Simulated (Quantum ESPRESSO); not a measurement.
# Strain and the band edges of Li2O

Wanted: volume and shear deformation potentials of Li2O, with elastic constants from the same runs.

Calculated with Quantum ESPRESSO 7.5; DFT PBE, scalar-relativistic, plane waves, PseudoDojo norm-conserving pseudopotentials, table sr-pbe-0.4.1-standard.

## Step 1: Starting point

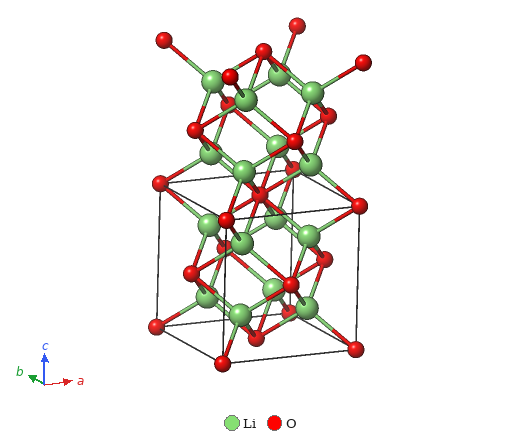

Start, viewed slightly off an axis; lithium green, oxygen red. 1×1×2 cells are drawn. This picture shows the conventional cell, with its axes. Some periodic images of atoms are drawn too.

## Step 2: Ground state

The self-consistent density of the unstrained cell, on which its band runs build.

scf.in reads:

```
&control
   calculation = 'scf'
   prefix = 'x'
   outdir = './tmp'
   pseudo_dir = './pseudo'
   tprnfor = .true.
   tstress = .true.
/
&system
   ibrav = 0
   nat = 3
   ntyp = 2
   ecutwfc = 84.0
   occupations = 'fixed'
   nbnd = 8
/
&electrons
   conv_thr = 1.0d-12
   mixing_beta = 0.7
   electron_maxstep = 100
/
ATOMIC_SPECIES
 Li      6.9400  Li.upf
 O      15.9990  O.upf
CELL_PARAMETERS angstrom
     0.000000000    2.305000000    2.305000000
     2.305000000    0.000000000    2.305000000
     2.305000000    2.305000000    0.000000000
ATOMIC_POSITIONS crystal
 Li     0.250000000   0.250000000   0.250000000
 Li     0.750000000   0.750000000   0.750000000
 O      0.000000000   0.000000000   0.000000000
K_POINTS automatic
 8 8 8 0 0 0
```

Started as:

```sh
$ OMP_NUM_THREADS=1 mpirun -n 4 pw.x -nk 4 -in scf.in > scf.out
```

Log:

```text
Program PWSCF v.7.5

     This program is part of the open-source Quantum ESPRESSO suite
     for quantum simulation of materials; please cite
         "P. Giannozzi et al., J. Phys.:Condens. Matter 21 395502 (2009);
         "P. Giannozzi et al., J. Phys.:Condens. Matter 29 465901 (2017);
         "P. Giannozzi et al., J. Chem. Phys. 152 154105 (2020);
     in publications or presentations arising from this work. More details at

     Message from routine setup:
[...]
Total force =     0.000000     Total SCF correction =     0.000000

     Computing stress (Cartesian axis) and pressure

          total   stress  (Ry/bohr**3)                   (kbar)     P=        6.24
   0.00004244   0.00000000   0.00000000            6.24        0.00        0.00
   0.00000000   0.00004244   0.00000000            0.00        6.24        0.00
   0.00000000   0.00000000   0.00004244            0.00        0.00        6.24

     Writing all to output data dir ./tmp/x.save/ :
     XML data file, charge density, pseudopotentials, collected wavefunctions

   JOB DONE.
[key lines of the parts left out:]
!    total energy              =     -62.13902553 Ry
convergence has been achieved in  13 iterations
```

The job ended after 2.6 s (4 MPI ranks of Intel Xeon 6975P-C (Granite Rapids), shared host; peak memory 0.08 GiB; 9.6 s of CPU time).

Numbers from this step:

```
free energy                  : -845.4445 eV
energy per atom              : -281.8148 eV
volume per atom              : 8.164 Å³
pressure                     : 0.624 GPa
gap on the ground-state mesh : 5.019 eV
```

At this level the gap is 5.02 eV on the k-mesh of the self-consistent run, which can miss the band edges.

## Step 3: Effective masses

Central differences along 13 directions give the curvature at each extremum. Two step lengths are used, which the caption names.

bands.in reads:

```
&control
  verbosity = 'high'
   calculation = 'bands'
   prefix = 'x'
   outdir = './tmp'
   pseudo_dir = './pseudo'
/
&system
  nbnd = 15
   ibrav = 0
   nat = 3
   ntyp = 2
   ecutwfc = 84.0
   occupations = 'fixed'
/
&electrons
  diago_full_acc = .true.
  diago_thr_init = 1.0d-9
   conv_thr = 1.0d-12
   mixing_beta = 0.7
   electron_maxstep = 100
/
ATOMIC_SPECIES
 Li      6.9400  Li.upf
 O      15.9990  O.upf
CELL_PARAMETERS angstrom
     0.000000000    2.305000000    2.305000000
     2.305000000    0.000000000    2.305000000
     2.305000000    2.305000000    0.000000000
ATOMIC_POSITIONS crystal
 Li     0.250000000   0.250000000   0.250000000
 Li     0.750000000   0.750000000   0.750000000
 O      0.000000000   0.000000000   0.000000000
K_POINTS crystal
 159
   0.000000000 -0.500000000 -0.500000000 1
   0.000000000 -0.485325914 -0.485325914 1
   0.014674086 -0.500000000 -0.485325914 1
   0.014674086 -0.485325914 -0.500000000 1
   0.010376146 -0.489623854 -0.479247709 1
  -0.010376146 -0.489623854 -0.500000000 1
   0.010376146 -0.479247709 -0.489623854 1
  -0.010376146 -0.500000000 -0.489623854 1
      [... 151 more points cut here ...]
```

Started as:

```sh
$ OMP_NUM_THREADS=1 mpirun -n 4 pw.x -nk 4 -in bands.in > bands.out
```

Log:

```text
[banner, memory and clock lines left out]
Program PWSCF v.7.5

     Atomic positions and unit cell read from directory:
     ./tmp/x.save/

     Message from routine setup:
     using ibrav=0 with symmetry is DISCOURAGED, use correct ibrav instead

     G-vector sticks info

     bravais-lattice index     =            0
     lattice parameter (alat)  =       6.1601  a.u.
     unit-cell volume          =     165.2873 (a.u.)^3
     number of atoms/cell      =            3
     number of atomic types    =            2
     number of electrons       =        12.00
[...]
-39.9595 -39.8506 -12.2921   1.2452   1.4528   1.4566   7.8747  16.4183
    16.4459  17.6333  18.7021  22.9188  26.3363  26.3970  30.8725

          k =-0.7071 0.0000 0.0208 (  2162 PWs)   bands (ev):

   -39.9595 -39.8506 -12.2921   1.2452   1.4528   1.4566   7.8747  16.4183
    16.4459  17.6333  18.7021  22.9188  26.3363  26.3970  30.8725

     [... levels at further points cut ...]
          k = 0.0090-0.0090-0.0090 (  2109 PWs)   bands (ev):

   -40.0912 -39.7556 -12.5579   2.8362   2.8413   2.8413   8.1729  14.8417
    14.8438  14.8438  21.9136  21.9136  21.9479  24.3381  24.3381

     XML data file, pseudopotentials, collected wavefunctions
```

Elapsed: 5.1 s, on 4 MPI ranks; peak memory 0.09 GiB.

Numbers from this step:

```yaml
gap: 5.019 eV
least_direct_gap_at_the_extrema: 5.326 eV
```

Principal masses from central differences at 0.008 and 0.03 1/Å; none where several bands meet, where no mass tensor could be fitted or where the gap at the point is too small for a parabola; 0.04 and 0.08 1/Å away from Γ, extrapolated to zero step, since the plane-wave count jumps with k. Band extrema:

```tsv
band	point	k1	k2	k3	valleys in the zone	degeneracy	E - E_VBM (eV)	direct gap there (eV)	m1 (m_e)	m2 (m_e)	m3 (m_e)	DOS mass of one valley (m_e)	conductivity mass (m_e)	non-parabolicity (1/eV)
conduction	X	0	0.5	0.5	3	1	5.019	6.404	0.437	0.437	0.844	0.544	0.52	-
conduction	Γ	0	0	0	1	1	5.326	5.326	0.732	0.732	0.732	0.732	0.732	-
valence	Γ	0	0	0	1	3	0	5.326	-	-	-	-	-	-
```

The refined gap is 5.019 eV, within a few meV of the value on the ground-state mesh. The valence top is threefold here, which spin–orbit coupling would split.

## Step 4: Ground state of the strained cell: uniform, +1 %

Uniform scaling of the cell gives the volume potentials and the stiffness against it.

The cell differs from the one that the last finished run ended in (a 3.260 → 3.292 Å, b 3.260 → 3.292 Å, c 3.260 → 3.292 Å).

scf.in, as its differences from that of step 2:

```diff
@@ -17,3 +17,3 @@
 &electrons
-   conv_thr = 1.0d-12
+   conv_thr = 1.0d-10
    mixing_beta = 0.7
@@ -25,5 +25,5 @@
 CELL_PARAMETERS angstrom
-     0.000000000    2.305000000    2.305000000
-     2.305000000    0.000000000    2.305000000
-     2.305000000    2.305000000    0.000000000
+     0.000000000    2.328050000    2.328050000
+     2.328050000    0.000000000    2.328050000
+     2.328050000    2.328050000    0.000000000
 ATOMIC_POSITIONS crystal
```

Started as:

```sh
$ OMP_NUM_THREADS=1 mpirun -n 4 pw.x -nk 4 -in scf.in > scf.out
```

Log:

```text
[banner, memory and clock lines left out]
Program PWSCF v.7.5

     Message from routine setup:
     using ibrav=0 with symmetry is DISCOURAGED, use correct ibrav instead

     G-vector sticks info

     bravais-lattice index     =            0
     lattice parameter (alat)  =       6.2217  a.u.
     unit-cell volume          =     170.2956 (a.u.)^3
     number of atoms/cell      =            3
     number of atomic types    =            2
     number of electrons       =        12.00
[...]
atom    3 type  2   force =     0.00000000   -0.00000000    0.00000000

     Total force =     0.000000     Total SCF correction =     0.000000

     Computing stress (Cartesian axis) and pressure

          total   stress  (Ry/bohr**3)                   (kbar)     P=      -16.95
  -0.00011520   0.00000000   0.00000000          -16.95        0.00        0.00
   0.00000000  -0.00011520   0.00000000            0.00      -16.95        0.00
   0.00000000   0.00000000  -0.00011520            0.00        0.00      -16.95

     XML data file, charge density, pseudopotentials, collected wavefunctions
[key lines of the parts left out:]
!    total energy              =     -62.13884602 Ry
convergence has been achieved in  11 iterations
```

It took 2.8 s on 4 MPI ranks; peak memory 0.41 GiB; 10 s of CPU time.

The run ends at a pressure of -1.69 GPa.

## Step 5: Strained cell: uniform, +1 %

The levels at the band extrema in this cell.

bands.in reads:

```
&control
  verbosity = 'high'
   calculation = 'bands'
   prefix = 'x'
   outdir = './tmp'
   pseudo_dir = './pseudo'
/
&system
  nbnd = 14
   ibrav = 0
   nat = 3
   ntyp = 2
   ecutwfc = 84.0
   occupations = 'fixed'
/
&electrons
  diago_full_acc = .true.
  diago_thr_init = 1.0d-9
   conv_thr = 1.0d-10
   mixing_beta = 0.7
   electron_maxstep = 100
/
ATOMIC_SPECIES
 Li      6.9400  Li.upf
 O      15.9990  O.upf
CELL_PARAMETERS angstrom
     0.000000000    2.328050000    2.328050000
     2.328050000    0.000000000    2.328050000
     2.328050000    2.328050000    0.000000000
ATOMIC_POSITIONS crystal
 Li     0.250000000   0.250000000   0.250000000
 Li     0.750000000   0.750000000   0.750000000
 O      0.000000000   0.000000000   0.000000000
K_POINTS crystal
 5
   0.000000000  0.500000000  0.500000000 1
   0.500000000  0.000000000  0.500000000 1
   0.500000000  0.500000000  0.000000000 1
   0.000000000  0.000000000  0.000000000 1
   0.000000000  0.000000000  0.000000000 1
```

Started as:

```sh
$ OMP_NUM_THREADS=1 mpirun -n 4 pw.x -nk 4 -in bands.in > bands.out
```

Log:

```text
[banner, memory and clock lines left out]
Program PWSCF v.7.5

     Atomic positions and unit cell read from directory:
     ./tmp/x.save/

     Message from routine setup:
     using ibrav=0 with symmetry is DISCOURAGED, use correct ibrav instead

     G-vector sticks info

     bravais-lattice index     =            0
     lattice parameter (alat)  =       6.2217  a.u.
     unit-cell volume          =     170.2956 (a.u.)^3
     number of atoms/cell      =            3
     number of atomic types    =            2
     number of electrons       =        12.00
[...]
k = 0.0000 0.0000 0.7071 (  2200 PWs)   bands (ev):

   -40.2307 -40.1312 -12.4470   1.0702   1.3075   1.3075   7.6022  15.9637
    15.9637  17.0479  18.1503  22.2491  25.7777  25.7777

          k = 0.0000 0.0000 0.0000 (  2229 PWs)   bands (ev):

   -40.3498 -40.0444 -12.7109   2.6438   2.6438   2.6438   7.7511  14.4685
    14.4685  14.4685  21.4260  21.4260  21.4260  23.7805

     [... levels at further points cut ...]
          k = 0.0000 0.0000 0.0000 (  2229 PWs)   bands (ev):

   -40.3498 -40.0444 -12.7109   2.6438   2.6438   2.6438   7.7511  14.4685
    14.4685  14.4685  21.4260  21.4260  21.4260  23.7805

     XML data file, pseudopotentials, collected wavefunctions
```

It took 1.4 s on 4 MPI ranks; peak memory 0.41 GiB.

From the highest filled level of the list; bands 1 to 6 are filled. Levels at the listed points:

```tsv
k1	k2	k3	band 4 (eV)	band 5 (eV)	band 6 (eV)	band 7 (eV)	band 8 (eV)	band 9 (eV)
0	0.5	0.5	-1.574	-1.336	-1.336	4.958	13.32	13.32
0.5	0	0.5	-1.574	-1.336	-1.336	4.958	13.32	13.32
0.5	0.5	0	-1.574	-1.336	-1.336	4.958	13.32	13.32
0	0	0	0	0	0	5.107	11.82	11.82
0	0	0	0	0	0	5.107	11.82	11.82
```

## Step 6: Ground state of the strained cell: uniform, -1 %

The same strain reversed: the difference of the two runs gives the linear term.

The cell differs from the one that the last finished run ended in (a 3.292 → 3.227 Å, b 3.292 → 3.227 Å, c 3.292 → 3.227 Å).

scf.in, as its differences from that of step 4:

```diff
@@ -25,5 +25,5 @@
 CELL_PARAMETERS angstrom
-     0.000000000    2.328050000    2.328050000
-     2.328050000    0.000000000    2.328050000
-     2.328050000    2.328050000    0.000000000
+     0.000000000    2.281950000    2.281950000
+     2.281950000    0.000000000    2.281950000
+     2.281950000    2.281950000    0.000000000
 ATOMIC_POSITIONS crystal
```

Started as:

```sh
$ OMP_NUM_THREADS=1 mpirun -n 4 pw.x -nk 4 -in scf.in > scf.out
```

Log:

```text
[banner, memory and clock lines left out]
Program PWSCF v.7.5

     Message from routine setup:
     using ibrav=0 with symmetry is DISCOURAGED, use correct ibrav instead

     G-vector sticks info

     bravais-lattice index     =            0
     lattice parameter (alat)  =       6.0985  a.u.
     unit-cell volume          =     160.3781 (a.u.)^3
     number of atoms/cell      =            3
     number of atomic types    =            2
     number of electrons       =        12.00
[...]
atom    3 type  2   force =     0.00000000    0.00000000    0.00000000

     Total force =     0.000000     Total SCF correction =     0.000000

     Computing stress (Cartesian axis) and pressure

          total   stress  (Ry/bohr**3)                   (kbar)     P=       32.55
   0.00022129  -0.00000000  -0.00000000           32.55       -0.00       -0.00
  -0.00000000   0.00022129  -0.00000000           -0.00       32.55       -0.00
  -0.00000000  -0.00000000   0.00022129           -0.00       -0.00       32.55

     XML data file, charge density, pseudopotentials, collected wavefunctions
[key lines of the parts left out:]
!    total energy              =     -62.13837784 Ry
convergence has been achieved in  10 iterations
```

It took 2.2 s on 4 MPI ranks; peak memory 0.41 GiB.

The run ends at a pressure of 3.26 GPa.

## Step 7: Strained cell: uniform, -1 %

bands.in, as its differences from that of step 5:

```diff
@@ -26,5 +26,5 @@
 CELL_PARAMETERS angstrom
-     0.000000000    2.328050000    2.328050000
-     2.328050000    0.000000000    2.328050000
-     2.328050000    2.328050000    0.000000000
+     0.000000000    2.281950000    2.281950000
+     2.281950000    0.000000000    2.281950000
+     2.281950000    2.281950000    0.000000000
 ATOMIC_POSITIONS crystal
```

Started as:

```sh
$ OMP_NUM_THREADS=1 mpirun -n 4 pw.x -nk 4 -in bands.in > bands.out
```

Log:

```text
[banner, memory and clock lines left out]
Program PWSCF v.7.5

     Atomic positions and unit cell read from directory:
     ./tmp/x.save/

     Message from routine setup:
     using ibrav=0 with symmetry is DISCOURAGED, use correct ibrav instead

     G-vector sticks info

     bravais-lattice index     =            0
     lattice parameter (alat)  =       6.0985  a.u.
     unit-cell volume          =     160.3781 (a.u.)^3
     number of atoms/cell      =            3
     number of atomic types    =            2
     number of electrons       =        12.00
[...]
k = 0.0000 0.0000 0.7071 (  2100 PWs)   bands (ev):

   -39.6821 -39.5620 -12.1307   1.4287   1.6133   1.6133   8.1284  16.9406
    16.9406  18.2465  19.2561  23.5672  27.0256  27.0256

          k = 0.0000 0.0000 0.0000 (  2085 PWs)   bands (ev):

   -39.8279 -39.4584 -12.3972   3.0494   3.0494   3.0494   8.6031  15.2256
    15.2256  15.2256  22.4748  22.4748  22.4748  24.8385

     [... levels at further points cut ...]
          k = 0.0000 0.0000 0.0000 (  2085 PWs)   bands (ev):

   -39.8279 -39.4584 -12.3972   3.0494   3.0494   3.0494   8.6031  15.2256
    15.2256  15.2256  22.4748  22.4748  22.4748  24.8385

     XML data file, pseudopotentials, collected wavefunctions
```

The job ended after 1.3 s (4 MPI ranks; peak memory 0.41 GiB).

From the highest filled level of the list; bands 1 to 6 are filled. Levels at the listed points:

```tsv
k1	k2	k3	band 4 (eV)	band 5 (eV)	band 6 (eV)	band 7 (eV)	band 8 (eV)	band 9 (eV)
0	0.5	0.5	-1.621	-1.436	-1.436	5.079	13.89	13.89
0.5	0	0.5	-1.621	-1.436	-1.436	5.079	13.89	13.89
0.5	0.5	0	-1.621	-1.436	-1.436	5.079	13.89	13.89
0	0	0	0	0	0	5.554	12.18	12.18
0	0	0	0	0	0	5.554	12.18	12.18
```

## Step 8: Ground state of the strained cell: along z, +1 %

A stretch along z lowers the symmetry: it can split degenerate edges and shift valleys on the z axis against those on x and y.

The cell differs from the one that the last finished run ended in (a 3.227 → 3.276 Å, b 3.227 → 3.276 Å, c 3.227 → 3.260 Å, γ 60.0 → 59.7°).

scf.in, as its differences from that of step 6:

```diff
@@ -25,5 +25,5 @@
 CELL_PARAMETERS angstrom
-     0.000000000    2.281950000    2.281950000
-     2.281950000    0.000000000    2.281950000
-     2.281950000    2.281950000    0.000000000
+     0.000000000    2.305000000    2.328050000
+     2.305000000    0.000000000    2.328050000
+     2.305000000    2.305000000    0.000000000
 ATOMIC_POSITIONS crystal
```

Started as:

```sh
$ OMP_NUM_THREADS=1 mpirun -n 4 pw.x -nk 4 -in scf.in > scf.out
```

Log:

```text
[banner, memory and clock lines left out]
Program PWSCF v.7.5

     Message from routine setup:
     using ibrav=0 with symmetry is DISCOURAGED, use correct ibrav instead

     G-vector sticks info

     bravais-lattice index     =            0
     lattice parameter (alat)  =       6.1909  a.u.
     unit-cell volume          =     166.9401 (a.u.)^3
     number of atoms/cell      =            3
     number of atomic types    =            2
     number of electrons       =        12.00
[...]
atom    3 type  2   force =     0.00000000    0.00000000    0.00000000

     Total force =     0.000000     Total SCF correction =     0.000000

     Computing stress (Cartesian axis) and pressure

          total   stress  (Ry/bohr**3)                   (kbar)     P=       -1.78
   0.00002984  -0.00000000   0.00000000            4.39       -0.00        0.00
  -0.00000000   0.00002984   0.00000000           -0.00        4.39        0.00
   0.00000000   0.00000000  -0.00009604            0.00        0.00      -14.13

     XML data file, charge density, pseudopotentials, collected wavefunctions
[key lines of the parts left out:]
!    total energy              =     -62.13898531 Ry
convergence has been achieved in  10 iterations
```

Wall time 3.6 s (4 MPI ranks); peak memory 0.41 GiB.

The run ends at a pressure of -0.18 GPa.

## Step 9: Strained cell: along z, +1 %

bands.in, as its differences from that of step 7:

```diff
@@ -26,5 +26,5 @@
 CELL_PARAMETERS angstrom
-     0.000000000    2.281950000    2.281950000
-     2.281950000    0.000000000    2.281950000
-     2.281950000    2.281950000    0.000000000
+     0.000000000    2.305000000    2.328050000
+     2.305000000    0.000000000    2.328050000
+     2.305000000    2.305000000    0.000000000
 ATOMIC_POSITIONS crystal
```

Started as:

```sh
$ OMP_NUM_THREADS=1 mpirun -n 4 pw.x -nk 4 -in bands.in > bands.out
```

Log:

```text
[banner, memory and clock lines left out]
Program PWSCF v.7.5

     Atomic positions and unit cell read from directory:
     ./tmp/x.save/

     Message from routine setup:
     using ibrav=0 with symmetry is DISCOURAGED, use correct ibrav instead

     G-vector sticks info

     bravais-lattice index     =            0
     lattice parameter (alat)  =       6.1909  a.u.
     unit-cell volume          =     166.9401 (a.u.)^3
     number of atoms/cell      =            3
     number of atomic types    =            2
     number of electrons       =        12.00
[...]
k = 0.0000 0.0000 0.7036 (  2180 PWs)   bands (ev):

   -40.0573 -39.9396 -12.3553   1.1668   1.4418   1.4418   7.7944  16.3094
    16.3094  17.3225  18.5561  22.7186  26.2453  26.2453

          k = 0.0000 0.0000 0.0000 (  2141 PWs)   bands (ev):

   -40.1786 -39.8530 -12.6096   2.7550   2.7858   2.7858   8.0280  14.6855
    14.6855  14.7790  21.5474  21.8814  21.8814  23.9648

     [... levels at further points cut ...]
          k = 0.0000 0.0000 0.0000 (  2141 PWs)   bands (ev):

   -40.1786 -39.8530 -12.6096   2.7550   2.7858   2.7858   8.0280  14.6855
    14.6855  14.7790  21.5474  21.8814  21.8814  23.9648

     XML data file, pseudopotentials, collected wavefunctions
```

Wall time 1.4 s (4 MPI ranks); peak memory 0.41 GiB; 5 s of CPU time.

From the highest filled level of the list; bands 1 to 6 are filled. Levels at the listed points:

```tsv
k1	k2	k3	band 4 (eV)	band 5 (eV)	band 6 (eV)	band 7 (eV)	band 8 (eV)	band 9 (eV)
0	0.5	0.5	-1.59	-1.399	-1.393	4.978	13.38	13.59
0.5	0	0.5	-1.59	-1.399	-1.393	4.978	13.38	13.59
0.5	0.5	0	-1.619	-1.344	-1.344	5.009	13.52	13.52
0	0	0	-0.0308	0	0	5.242	11.9	11.9
0	0	0	-0.0308	0	0	5.242	11.9	11.9
```

(Continued in part 2 of 2.)

[Launcher and loader lines and one remark on files are left out of these logs.]

[Logs are printed without paths, hosts, clocks, repeated set-up lines and the standing remarks that a program may print on its own settings, such as how far it seeks lower states.]

[Hosts, paths, dates, database ids (printed as entryN), source tags and the programs' standing remarks are cut or masked in the printed files.]
